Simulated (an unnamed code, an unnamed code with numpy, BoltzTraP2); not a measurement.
# LuCuS2: band edges, effective masses and transport, part 2 of 3

Wanted: the gap, valleys, effective masses and constant-relaxation-time transport of LuCuS2.

unnamed code; DFT PBEsol, scalar-relativistic, plane waves, PAW.

So far, gap on the ground-state mesh (eV): step 2 (a first look on a coarse mesh) 1.28; step 3 (relaxing cell and atoms, k-mesh 9×9×6, smearing width 0.02 eV) 1.22. The relaxed cell has a = 3.799, c = 5.989 Å (conventional setting).

**5. Band mesh and path**

A mesh of 18×18×10 points at fixed density shows where the extrema lie and feeds the interpolation.

input.yaml

```yaml
crystal:
  lattice:
    - [3.7991017424, 0.0, 0.0]
    - [-1.8995508712, 3.2901186205, 0.0]
    - [0.0, 0.0, 5.9892302189]
  atoms:
    - { symbol: Lu, position: [0.3333333333, 0.6666666667, 0.0052906783] }
    - { symbol: Cu, position: [0.6666666667, 0.3333333333, 0.3924733493] }
    - { symbol: S, position: [0.6666666667, 0.3333333333, 0.7708199737] }
    - { symbol: S, position: [0.0, 0.0, 0.2744169988] }
kpoints:
  mp_grid: { grid: [9, 9, 6] }
  band_path:
    path:
      - [[0.0, 0.0, 0.0], [0.5, 0.0, 0.0], [0.33333333, 0.33333333, 0.0], [0.0, 0.0, 0.0], [0.0, 0.0, 0.5], [0.5, 0.0, 0.5], [0.33333333, 0.33333333, 0.5], [0.0, 0.0, 0.5]]
      - [[0.5, 0.0, 0.5], [0.5, 0.0, 0.0]]
      - [[0.33333333, 0.33333333, 0.5], [0.33333333, 0.33333333, 0.0]]
    npoints: 8
hamiltonian:
  xc: pbesol
scf:
  occupations: { method: gaussian, width: 0.01 }
  n_extra_bands: 10
output:
  eigenvalues: true
  boltztrap: { nscf_kmesh: [18, 18, 10] }
checkpoint:
  read: start.run
  write: ck
  compress: false
  write_wavefunctions: false
  write_every: 100000
```

Launch:

```
$ dft run input.yaml --threads 2 --pin off --max-ram 5120MiB --backend cpu --events-out ev --progress --plain --runs-dir out
```

Numbers of over 12 decimals in the logs are rounded to 6 here.

The program printed:

```text
Warning: checkpoint.read: basis.xc_grid differs: saved 2, current 1 (points along each axis for each point of the dense box; where the key is left out runs that use forces, runs that use the stress, dielectric runs by a finite field, finite-displacement phonons, runs of phonons.displacement_patterns under a GGA or a meta-GGA, phonons by method: dfpt, dielectric runs by the response, runs on support functions, runs on [...]
[...]
Crystal: 4 atoms, lattice volume = 74.862 Å³
Basis set: ecut = 420 eV, 1461 PW (Γ)
Bands: 38, of which v1, the nominal top of the filled ones, is band 28 counted from 1 (27 counted from 0)
Symmetry: 6 space group operations
[...]
k-points: 62 of 486 (time reversal used)
[...]
SCF iter   1: F=—  HF=-22975.596164 eV  |F-HF|=—  |Δ(HF+E_count)|=         —  Δρ=8.94e-7  dr2=3.26e-10  ethr=2.85e-8  ⟨swp⟩=5.3  Hψ=22875  notcnv=0
eigensolver tolerance schedule: the retry pair's looser diagonalisation over-reported the residual by 49030.13 of it (diagonalisation noise at 0.82 of the residual, at the tolerance the schedule requests for it); recorded, not acted on — ethr = c·dr2/N_el stays at c = 1.0e-1
[...]
SCF iter   2: F=-22975.596164 eV  HF=-22975.596164 eV  |F-HF|=6.91e-10  |Δ(HF+E_count)|=   7.35e-9  Δρ=1.07e-6  dr2=4.85e-10  ethr=1.00e-12  ⟨swp⟩=8.5  Hψ=13378  notcnv=0
SCF 1 converged in 2 iterations: F = -22975.596164 eV  dr2 = 4.85e-10
[...]
NSCF: frozen V_eff on 75 k-points
[...]
SCF converged after 2 iterations
Free energy (F): -22975.596164 eV
[...]
Internal energy: -22975.596164 eV  (E = F + TS)
E sigma→0 (E₀):  -22975.596164 eV
Fermi energy:    11.802896 eV
[...]
--- Band table (eV; the first three rows and the last of 62) ---
  k-point 0: bands = [... 24 lower, 9.0460, 11.0065, 11.1945, 11.1945, 12.9926, 13.8010, 13.8010, 13.8661, ... 6 higher]
  k-point 1: bands = [... 24 lower, 9.1225, 10.6522, 11.0760, 11.0760, 13.0446, 13.7503, 13.7503, 14.2659, ... 6 higher]
  k-point 2: bands = [... 24 lower, 9.2935, 10.1134, 10.8244, 10.8244, 13.0757, 13.6695, 13.6695, 14.9203, ... 6 higher]
  k-point 61: bands = [... 24 lower, 8.9365, 9.3808, 9.5987, 9.7629, 13.8435, 14.6055, 14.7897, 16.3463, ... 6 higher]
```

Run time: 12 s. Hardware: 2 threads of AMD EPYC 9R45, shared host; peak memory 0.74 GiB.

Numbers from this step:

```
free energy : -22975.5962 eV
```

Electronic bands along the path, in eV, zero at the Fermi level of the run; v1 is the highest filled band, c1 the lowest empty one:

| point | v4 | v3 | v2 | v1 | c1 | c2 | c3 | c4 |
| --- | --- | --- | --- | --- | --- | --- | --- | --- |
| Γ | -2.76 | -0.80 | -0.61 | -0.61 | 1.19 | 2.00 | 2.00 | 2.06 |
| M | -2.87 | -2.63 | -2.48 | -2.07 | 0.77 | 3.60 | 4.06 | 4.33 |
| K | -2.87 | -2.64 | -2.33 | -2.02 | 2.29 | 3.05 | 3.06 | 4.03 |
| Γ | -2.76 | -0.80 | -0.61 | -0.61 | 1.19 | 2.00 | 2.00 | 2.06 |
| A | -2.41 | -1.91 | -1.12 | -1.12 | 1.28 | 1.83 | 1.83 | 3.36 |
| L | -2.95 | -2.77 | -1.58 | -1.43 | 0.58 | 2.77 | 3.46 | 4.09 |
| H | -2.87 | -2.42 | -2.20 | -2.04 | 2.04 | 2.80 | 2.99 | 4.54 |
| A | -2.41 | -1.91 | -1.12 | -1.12 | 1.28 | 1.83 | 1.83 | 3.36 |
| jump to L | -2.95 | -2.77 | -1.58 | -1.43 | 0.58 | 2.77 | 3.46 | 4.09 |
| M | -2.87 | -2.63 | -2.48 | -2.07 | 0.77 | 3.60 | 4.06 | 4.33 |
| jump to H | -2.87 | -2.42 | -2.20 | -2.04 | 2.04 | 2.80 | 2.99 | 4.54 |
| K | -2.87 | -2.64 | -2.33 | -2.02 | 2.29 | 3.05 | 3.06 | 4.03 |

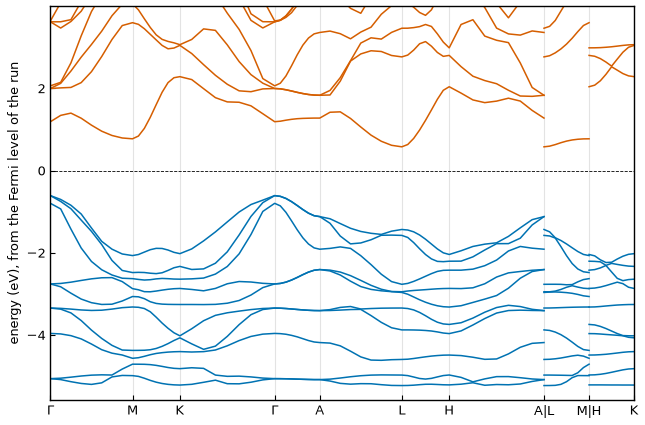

Electronic bands along the path; lines of filled and empty bands in two colours.

On this path the gap is indirect, 1.19 eV, with the valence top at Γ and the conduction bottom at L. The least direct gap is 1.80 eV.

**6. Curvature at the band edges**

The curvature is taken from levels at small steps around each extremum, in 13 directions and at two step lengths.

input.yaml, the sections that differ from step 5:

```yaml
kpoints:
  mp_grid: { grid: [9, 9, 6] }
output:
  eigenvalues: true
  eigenstates:
    kpoints:
      - [0.0, -0.5, -0.5]
      - [0.004837167, -0.502418583, -0.5]
      - [0.0, -0.495810891, -0.5]
      - [0.0, -0.5, -0.492374275]
      - [0.003420393, -0.498748049, -0.5]
      - [0.003420393, -0.504672344, -0.5]
      - [0.003420393, -0.501710197, -0.494607798]
      - [0.003420393, -0.501710197, -0.505392202]
      [... 151 more points cut here ...]
# crystal, hamiltonian, scf, checkpoint: as in step 5
```

The program printed:

```text
[...]
Crystal: 4 atoms, lattice volume = 74.862 Å³
Basis set: ecut = 420 eV, 1461 PW (Γ)
Bands: 38, of which v1, the nominal top of the filled ones, is band 28 counted from 1 (27 counted from 0)
Symmetry: 6 space group operations
[...]
k-points: 62 of 486 (time reversal used)
[...]
SCF iter   2: F=-22975.596164 eV  HF=-22975.596164 eV  |F-HF|=6.91e-10  |Δ(HF+E_count)|=   7.35e-9  Δρ=1.07e-6  dr2=4.85e-10  ethr=1.00e-12  ⟨swp⟩=8.5  Hψ=13378  notcnv=0
SCF 1 converged in 2 iterations: F = -22975.596164 eV  dr2 = 4.85e-10
[...]
SCF converged after 2 iterations
Free energy (F): -22975.596164 eV
[...]
Internal energy: -22975.596164 eV  (E = F + TS)
E sigma→0 (E₀):  -22975.596164 eV
Fermi energy:    11.802896 eV
[...]
--- Band table (eV; the first three rows and the last of 62) ---
  k-point 0: bands = [... 24 lower, 9.0460, 11.0065, 11.1945, 11.1945, 12.9926, 13.8010, 13.8010, 13.8661, ... 6 higher]
  k-point 1: bands = [... 24 lower, 9.1225, 10.6522, 11.0760, 11.0760, 13.0446, 13.7503, 13.7503, 14.2659, ... 6 higher]
  k-point 2: bands = [... 24 lower, 9.2935, 10.1134, 10.8244, 10.8244, 13.0757, 13.6695, 13.6695, 14.9203, ... 6 higher]
  k-point 61: bands = [... 24 lower, 8.9365, 9.3808, 9.5987, 9.7629, 13.8435, 14.6055, 14.7897, 16.3463, ... 6 higher]
```

Wall time 7 s (2 threads); peak memory 0.57 GiB; 14 s of CPU time.

Numbers from this step:

- gap: 1.187 eV
- least direct gap at the extrema: 1.798 eV

Principal masses from central differences at 0.008 and 0.03 1/Å; none where several bands meet, where no mass tensor could be fitted or where the gap at the point is too small for a parabola. Band extrema:

| band | point | k1 | k2 | k3 | valleys in the zone | degeneracy | E - E_VBM (eV) | direct gap there (eV) | m1 (m_e) | m2 (m_e) | m3 (m_e) | DOS mass of one valley (m_e) | conductivity mass (m_e) | non-parabolicity (1/eV) |
| --- | --- | --- | --- | --- | --- | --- | --- | --- | --- | --- | --- | --- | --- | --- |
| conduction | L | 0 | -0.5 | -0.5 | 3 | 1 | 1.187 | 2.011 | 0.313 | 0.739 | 2.72 | 0.856 | 0.61 | - |
| conduction | Γ | 0 | 0 | 0 | 1 | 1 | 1.798 | 1.798 | 0.235 | 0.235 | 1.22 | 0.407 | 0.321 | - |
| valence | Γ | 0 | 0 | 0 | 1 | 2 | 0 | 1.798 | - | - | - | - | - | - |

Cartesian directions of the cell. Directional masses, by row:

| band | point | branch from the edge | offset from the edge (eV) | m along 100 (m_e) | m along 010 (m_e) | m along 001 (m_e) | m along 110 (m_e) | m along 101 (m_e) | m along 011 (m_e) | m along 111 (m_e) |
| --- | --- | --- | --- | --- | --- | --- | --- | --- | --- | --- |
| conduction | L | 1 | 0 | 0.313 | 1.4 | 0.994 | 0.511 | 0.475 | 0.756 | 0.51 |
| conduction | Γ | 1 | 0 | 0.235 | 0.235 | 1.24 | 0.235 | 0.393 | 0.393 | 0.321 |
| valence | Γ | 1 | 0 | 0.555 | 0.555 | 0.907 | 0.555 | 0.85 | 0.458 | 0.991 |
| valence | Γ | 2 | 0 | 0.196 | 0.196 | 0.907 | 0.196 | 0.296 | 0.42 | 0.231 |

Band alignment, in eV, zero at the valence-band maximum:

|  | energy (eV) |
| --- | --- |
| conduction L | 1.19 |
| conduction Γ | 1.80 |
| valence Γ | 0.00 |
| valence Γ | 0.00 |

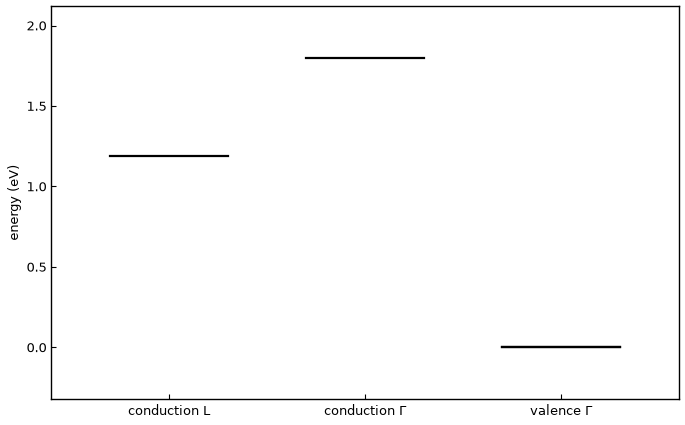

Band alignment.

The refined gap is 1.187 eV, 30 meV under the value on the ground-state mesh, which misses an extremum. Spin–orbit coupling is left out, and with these heavy atoms it can move the edges and change the masses.

**7. Boltzmann transport at constant relaxation time**

Boltzmann transport with one relaxation time: doping only moves the chemical potential, and τ drops out of the Seebeck and Hall coefficients.

This step: DFT PBEsol, scalar-relativistic, plane waves, PAW (unnamed code with numpy post-processing).

Numbers from this step:

- hole density-of-states mass at 300 K: 0.901 m_e, all valleys
- electron density-of-states mass at 300 K: 1.87 m_e, all valleys; rough where light
- gap used: 1.187 eV

Rigid bands, constant relaxation time; rows that the mesh does not resolve are left out; y agrees with x. Transport, by row, the first 40 of 48 rows:

| T (K) | doping (cm^-3, + holes) | mu - E_VBM (eV) | S x (uV/K) | S z (uV/K) | sigma/tau x (1/(Ω m s)) | sigma/tau z (1/(Ω m s)) | kappa_e/tau x (W/(m K s)) | kappa_e/tau z (W/(m K s)) | S² sigma/tau x (W/(m K² s)) | S² sigma/tau z (W/(m K² s)) | R_H, B along z (cm³/C) | Lorenz number (1e-8 V²/K²) | conductivity mass (m_e) | minority/majority carriers | mean S with tau ~ 1/DOS (uV/K) |
| --- | --- | --- | --- | --- | --- | --- | --- | --- | --- | --- | --- | --- | --- | --- | --- |
| 300 | -1.00e21 | 1.35 | -82.5 | -24.9 | 5.07e19 | 9.32e18 | 3.65e14 | 5.50e13 | 3.45e11 | 5.80e9 | -0.00313 | 2.37 | 0.764 | 4.60e-25 | -28.9 |
| 300 | -3.00e20 | 1.263 | -128.6 | -89.9 | 1.55e19 | 4.79e18 | 1.09e14 | 2.47e13 | 2.57e11 | 3.87e10 | -0.0113 | 2.25 | 0.707 | 4.40e-23 | -70.9 |
| 300 | -1.00e20 | 1.212 | -198.2 | -167.2 | 5.26e18 | 1.90e18 | 3.42e13 | 8.98e12 | 2.07e11 | 5.30e10 | -0.0349 | 2.08 | 0.681 | 9.50e-22 | -139.2 |
| 300 | -3.00e19 | 1.172 | -291.8 | -263.6 | 1.59e18 | 6.06e17 | 9.92e12 | 2.74e12 | 1.35e11 | 4.21e10 | -0.118 | 1.99 | 0.67 | 1.50e-20 | -230.8 |
| 300 | -1.00e19 | 1.141 | -383.5 | -356 | 5.31e17 | 2.06e17 | 3.27e12 | 9.16e11 | 7.80e10 | 2.61e10 | -0.354 | 1.96 | 0.667 | 1.50e-19 | -321.5 |
| 300 | -3.00e18 | 1.109 | -486.1 | -458.9 | 1.59e17 | 6.21e16 | 9.77e11 | 2.75e11 | 3.76e10 | 1.31e10 | -1.18 | 1.95 | 0.666 | 1.70e-18 | -423.8 |
| 300 | -1.00e18 | 1.08 | -580.5 | -553.4 | 5.31e16 | 2.07e16 | 3.25e11 | 9.17e10 | 1.79e10 | 6.35e9 | -3.54 | 1.95 | 0.666 | 1.60e-17 | -518 |
| 300 | -1.00e17 | 1.02 | -778.8 | -751.7 | 5.31e15 | 2.08e15 | 3.25e10 | 9.17e9 | 3.22e9 | 1.17e9 | -35.4 | 1.95 | 0.666 | 1.60e-15 | -716.3 |
| 300 | 1.00e17 | 0.1388 | 680.5 | 696.4 | 6.27e15 | 2.71e15 | 3.37e10 | 1.82e10 | 2.90e9 | 1.31e9 | 67.2 | 1.87 | 0.555 | 1.60e-15 | 617.8 |
| 300 | 1.00e18 | 0.0789 | 482.5 | 498.5 | 6.26e16 | 2.70e16 | 3.36e11 | 1.82e11 | 1.46e10 | 6.72e9 | 6.71 | 1.87 | 0.555 | 1.50e-17 | 420 |
| 300 | 3.00e18 | 0.0498 | 388.8 | 405.1 | 1.87e17 | 8.10e16 | 1.01e12 | 5.48e11 | 2.83e10 | 1.33e10 | 2.23 | 1.88 | 0.557 | 1.70e-18 | 326.9 |
| 300 | 1.00e19 | 0.0162 | 288.2 | 305.3 | 6.17e17 | 2.69e17 | 3.36e12 | 1.84e12 | 5.12e10 | 2.51e10 | 0.661 | 1.9 | 0.563 | 1.40e-19 | 228.1 |
| 300 | 3.00e19 | -0.019 | 201.2 | 220.6 | 1.80e18 | 8.00e17 | 1.00e13 | 5.62e12 | 7.28e10 | 3.89e10 | 0.215 | 1.95 | 0.577 | 1.20e-20 | 145.1 |
| 300 | 1.00e20 | -0.0706 | 118.1 | 144.3 | 5.46e18 | 2.63e18 | 3.32e13 | 2.00e13 | 7.62e10 | 5.47e10 | 0.0616 | 2.12 | 0.624 | 4.70e-22 | 66.8 |
| 300 | 3.00e20 | -0.1406 | 70.9 | 107 | 1.28e19 | 7.92e18 | 9.38e13 | 6.34e13 | 6.45e10 | 9.06e10 | 0.0202 | 2.49 | 0.755 | 1.10e-23 | 16.9 |
| 300 | 1.00e21 | -0.2528 | 57.6 | 65.3 | 3.37e19 | 3.06e19 | 2.44e14 | 2.05e14 | 1.12e11 | 1.30e11 | 0.00627 | 2.36 | 0.863 | 4.10e-26 | 35.8 |
| 600 | -1.00e21 | 1.329 | -141.5 | -62 | 5.04e19 | 7.60e18 | 6.30e14 | 6.85e13 | 1.01e12 | 2.92e10 | -0.00306 | 2.04 | 0.78 | 5.30e-13 | -83.1 |
| 600 | -3.00e20 | 1.228 | -220.1 | -148.2 | 1.53e19 | 3.45e18 | 1.98e14 | 2.54e13 | 7.42e11 | 7.57e10 | -0.0107 | 2.06 | 0.744 | 1.30e-11 | -143.6 |
| 600 | -1.00e20 | 1.157 | -304.3 | -237 | 5.14e18 | 1.31e18 | 6.64e13 | 9.05e12 | 4.76e11 | 7.38e10 | -0.0328 | 2.04 | 0.729 | 1.50e-10 | -224.5 |
| 600 | -3.00e19 | 1.09 | -403.9 | -338.5 | 1.55e18 | 4.14e17 | 1.99e13 | 2.78e12 | 2.52e11 | 4.74e10 | -0.11 | 2.03 | 0.724 | 1.80e-9 | -323.1 |
| 600 | -1.00e19 | 1.031 | -497.3 | -432.5 | 5.16e17 | 1.40e17 | 6.64e12 | 9.31e11 | 1.28e11 | 2.62e10 | -0.332 | 2.02 | 0.722 | 1.70e-8 | -416.3 |
| 600 | -3.00e18 | 0.9684 | -600.6 | -536.1 | 1.55e17 | 4.22e16 | 1.99e12 | 2.80e11 | 5.58e10 | 1.21e10 | -1.11 | 2.02 | 0.721 | 1.90e-7 | -519.5 |
| 600 | -1.00e18 | 0.9115 | -695.2 | -630.7 | 5.16e16 | 1.41e16 | 6.64e11 | 9.35e10 | 2.49e10 | 5.60e9 | -3.32 | 2.02 | 0.721 | 1.70e-6 | -614 |
| 600 | -1.00e17 | 0.7924 | -893.1 | -828.2 | 5.16e15 | 1.41e15 | 6.94e10 | 1.10e10 | 4.12e9 | 9.66e8 | -33.2 | 2.13 | 0.721 | 1.70e-4 | -811.2 |
| 600 | 1.00e17 | 0.3442 | 792.1 | 835.3 | 4.93e15 | 2.72e15 | 6.39e10 | 4.23e10 | 3.09e9 | 1.90e9 | 66 | 2.25 | 0.672 | 1.70e-4 | 716.4 |
| 600 | 1.00e18 | 0.225 | 594.3 | 637.3 | 4.92e16 | 2.72e16 | 6.07e11 | 4.15e11 | 1.74e10 | 1.11e10 | 6.6 | 2.16 | 0.673 | 1.70e-6 | 518.3 |
| 600 | 3.00e18 | 0.1678 | 500 | 543 | 1.47e17 | 8.17e16 | 1.82e12 | 1.24e12 | 3.68e10 | 2.41e10 | 2.2 | 2.16 | 0.674 | 1.90e-7 | 424 |
| 600 | 1.00e19 | 0.1043 | 397.6 | 440.7 | 4.88e17 | 2.72e17 | 6.06e12 | 4.14e12 | 7.71e10 | 5.29e10 | 0.658 | 2.17 | 0.677 | 1.70e-8 | 321.7 |
| 600 | 3.00e19 | 0.044 | 306.6 | 349.8 | 1.44e18 | 8.18e17 | 1.82e13 | 1.24e13 | 1.35e11 | 1.00e11 | 0.218 | 2.2 | 0.687 | 1.70e-9 | 230.7 |
| 600 | 1.00e20 | -0.0295 | 214.9 | 257.8 | 4.51e18 | 2.74e18 | 5.99e13 | 4.07e13 | 2.08e11 | 1.82e11 | 0.0644 | 2.27 | 0.718 | 1.20e-10 | 138.8 |
| 600 | 3.00e20 | -0.1127 | 149.8 | 185.9 | 1.19e19 | 8.41e18 | 1.71e14 | 1.16e14 | 2.67e11 | 2.91e11 | 0.021 | 2.37 | 0.786 | 8.30e-12 | 74.8 |
| 600 | 1.00e21 | -0.2396 | 103.2 | 111.1 | 3.41e19 | 2.98e19 | 4.79e14 | 3.64e14 | 3.63e11 | 3.69e11 | 0.00617 | 2.25 | 0.863 | 2.10e-13 | 53.1 |
| 900 | -1.00e21 | 1.299 | -180.8 | -96.3 | 4.97e19 | 6.15e18 | 8.26e14 | 7.35e13 | 1.62e12 | 5.70e10 | -0.00303 | 1.82 | 0.801 | 9.30e-9 | -128 |
| 900 | -3.00e20 | 1.175 | -273.1 | -189.3 | 1.51e19 | 2.51e18 | 2.55e14 | 2.45e13 | 1.12e12 | 9.00e10 | -0.0104 | 1.82 | 0.777 | 1.60e-7 | -203.1 |
| 900 | -1.00e20 | 1.079 | -363.3 | -280.8 | 5.04e18 | 9.24e17 | 8.60e13 | 8.45e12 | 6.66e11 | 7.29e10 | -0.0315 | 1.82 | 0.768 | 1.60e-6 | -288.5 |
| 900 | -3.00e19 | 0.9825 | -465.3 | -383.4 | 1.52e18 | 2.88e17 | 2.60e13 | 2.61e12 | 3.28e11 | 4.23e10 | -0.105 | 1.83 | 0.764 | 1.90e-5 | -388.8 |
| 900 | -1.00e19 | 0.8962 | -559.3 | -476.9 | 5.05e17 | 9.69e16 | 8.84e12 | 9.87e11 | 1.58e11 | 2.20e10 | -0.316 | 1.87 | 0.763 | 1.70e-4 | -481.9 |
| 900 | -3.00e18 | 0.8026 | -660.2 | -571.9 | 1.52e17 | 2.94e16 | 3.27e12 | 6.88e11 | 6.63e10 | 9.61e9 | -1.05 | 2.41 | 0.762 | 0.0019 | -578.4 |
| 900 | -1.00e18 | 0.7184 | -732.5 | -596.3 | 5.21e16 | 1.04e16 | 2.86e12 | 1.31e12 | 2.79e10 | 3.68e9 | -2.96 | 6.81 | 0.751 | 0.016 | -616.6 |
| 900 | -1.00e17 | 0.5882 | -401.8 | 180.9 | 1.33e16 | 4.35e15 | 7.92e12 | 2.95e12 | 2.15e9 | 1.42e8 | -2.94 | 67.4 | - | 0.47 | 42.8 |

Mean of the diagonal. The Seebeck coefficient by p-type doping:

| p-type doping (cm^-3) | 300 K (μV/K) | 600 K (μV/K) | 900 K (μV/K) |
| --- | --- | --- | --- |
| 1.0e17 | 686 | 806 | 314 |
| 1.0e18 | 488 | 609 | 659 |
| 3.0e18 | 394 | 514 | 589 |
| 1.0e19 | 294 | 412 | 489 |
| 3.0e19 | 208 | 321 | 397 |
| 1.0e20 | 127 | 229 | 299 |
| 3.0e20 | 82.9 | 162 | 219 |
| 1.0e21 | 60.2 | 106 | 144 |

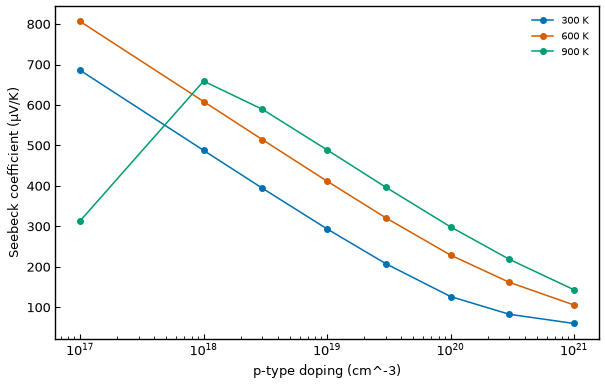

Seebeck coefficient against p-type doping.

The density of states has structure finer than the step of the table below, so its rows give means over 0.25 eV, whole bins alone (the curve runs from -1.5 to 2.68 eV). Peaks (eV: height): -1.280: 6.07, 2.020: 2.16, 2.620: 2.76.

The density of states by energy, zero at the valence-band maximum; means over each step:

| energy (eV) | density of states (states/eV/cell) |
| --- | --- |
| -1.25 | 4.99 |
| -1.00 | 3.83 |
| -0.75 | 2.18 |
| -0.50 | 1.23 |
| -0.25 | 0.589 |
| 0.00 | 0.0629 |
| 0.25 | 0 |
| 0.50 | 0 |
| 0.75 | 0 |
| 1.00 | 0 |
| 1.25 | 0.364 |
| 1.50 | 1.33 |
| 1.75 | 1.47 |
| 2.00 | 1.98 |
| 2.25 | 1.73 |
| 2.50 | 1.44 |

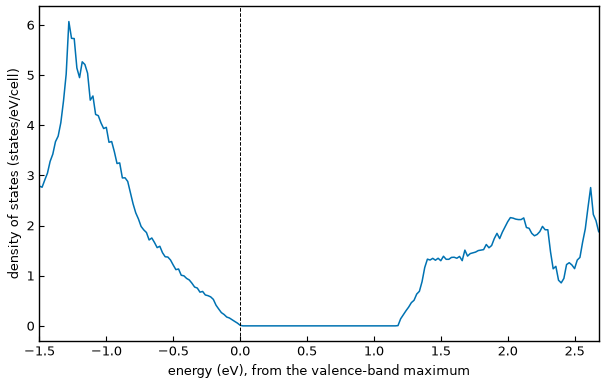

Density of states, plotted against energy.

The hot, lightly doped rows show conduction by both carriers. Its onset is set by the gap, which a semilocal level does not get right.

Settings: bands on 18×18×10 points, 1861 star functions (5 a point), sums on 96×96×55; no shift of the gap.

The thermal density-of-states mass of electrons, 1.9 mₑ, agrees with 1.8 mₑ from the curvature and the valley count.

(Part 2 of 3 ends here.)

[Launcher and loader lines and one remark on files are left out of these logs.]

[Logs are printed without paths, hosts, clocks, repeated set-up lines and the standing remarks that a program may print on its own settings, such as how far it seeks lower states.]

[Hosts, paths, dates, database ids (printed as entryN), source tags and the programs' standing remarks are cut or masked in the printed files.]
